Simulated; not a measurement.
La5Al15Au5O (defect cell, 26 atoms in the cell), run with an electronic-structure code.

```
crystal:
  lattice:
    - [-6.5815220808, 2.1938406936, -5.4759134424]
    - [-2.1938406936, -6.5815220808, 5.4759134424]
    - [2.1938406936, 6.5815220808, 5.4759134424]
  atoms:
    - { symbol: Al, position: [0.3730753448, 0.9836542884, 0.1914387227] }
    - { symbol: Al, position: [1.003816955, 0.4074670868, 0.4060156055] }
    - { symbol: Al, position: [0.7920696725, 0.6001578772, 1.0004586898] }
    - { symbol: Al, position: [0.5956478061, 0.7988620774, 0.5984449489] }
    - { symbol: Al, position: [0.1988888121, 0.202113418, 0.8035901364] }
    - { symbol: Al, position: [0.2984382603, 0.4524322454, 0.3532282877] }
    - { symbol: Al, position: [0.9000434652, 0.8574052308, 0.557271458] }
    - { symbol: Al, position: [0.6765765444, 0.0227495582, 0.1280919509] }
    - { symbol: Al, position: [0.4960170039, 0.2548876081, 0.7540441442] }
    - { symbol: Al, position: [0.084399199, 0.643145937, 0.9497311433] }
    - { symbol: Al, position: [0.7034031496, 0.5571001712, 0.6557410343] }
    - { symbol: Al, position: [0.3080880212, 0.9617686375, 0.8607227822] }
    - { symbol: Al, position: [0.1097810101, 0.1555472728, 0.4594507264] }
    - { symbol: Al, position: [0.9043525536, 0.3600800827, 0.05124891] }
    - { symbol: Al, position: [0.5000510131, 0.7566452156, 0.2512807619] }
    - { symbol: Au, position: [0.4053536431, 0.2333629713, 0.4321524106] }
    - { symbol: Au, position: [1.0103991327, 0.6434484874, 0.6405337753] }
    - { symbol: Au, position: [0.8063617343, 0.8353358153, 0.236928933] }
    - { symbol: Au, position: [0.6042867314, 0.0369913715, 0.8285225341] }
    - { symbol: Au, position: [0.2044077977, 0.4345372983, 0.0327496392] }
    - { symbol: La, position: [0.3942602467, 0.5889251281, 0.7882590122] }
    - { symbol: La, position: [0.9963085037, 0.9933536057, 0.9909726521] }
    - { symbol: La, position: [0.7980221167, 0.193732675, 0.5908391879] }
    - { symbol: La, position: [0.6010649177, 0.3958371741, 0.1979266067] }
    - { symbol: La, position: [0.1973702302, 0.7889430468, 0.3930239704] }
    - { symbol: O, position: [0.7513743405, 0.2299252627, 0.3115950933] }
basis:
  ecutwfc: 420
  xc_grid: 2
kpoints:
  mp_grid: { grid: [3, 3, 3], shift: [0.0, 0.0, 0.0] }
hamiltonian:
  xc: pbe
scf:
  occupations: { method: methfessel_paxton, width: 2.0 }
  max_iter: 80
output:
  forces: true
  eigenvalues: true
```

Command:
```bash
dft run input.yaml --threads 8 --pin off --max-ram 14336MiB --backend cpu --events-out ev --progress --plain --runs-dir out
```

Q: What does the convergence history look like?

A: The run converged; it took 8 iterations. The residual falls at every step. The input holds a fault (a smearing of electronvolts). The SCF closed all the same, which doesn't make the results meaningful for the real system.

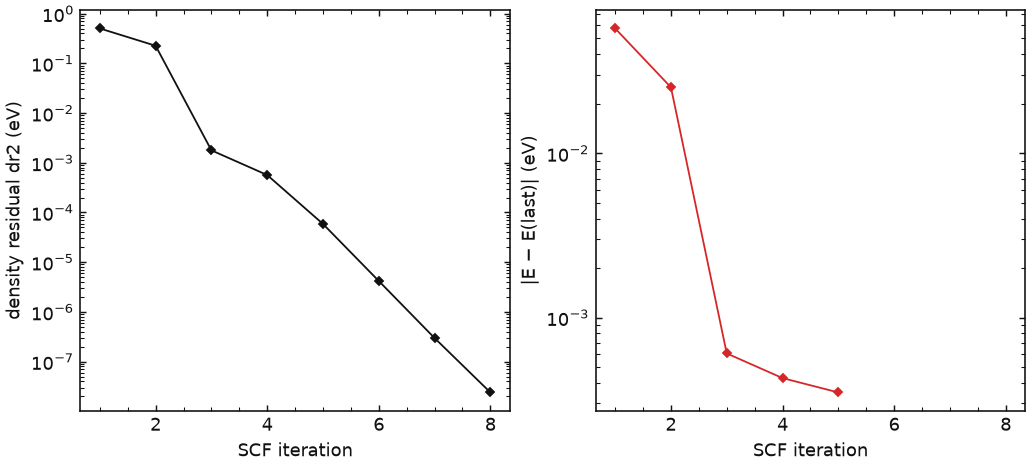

SCF iterations of a calculation: density residual dr2, distance of the Harris–Foulkes energy from its last value. Energy differences below 3 × 10⁻⁶ eV aren't drawn. The starting density is a sum of atomic densities corrected by a trained network.

Cost: the run behind this (26 atoms in its input) took 36 s of wall time on 8 threads of Arm Neoverse V2, with a peak memory of 5.4 GiB. The host was shared, so the time is rough. The program was a development build.
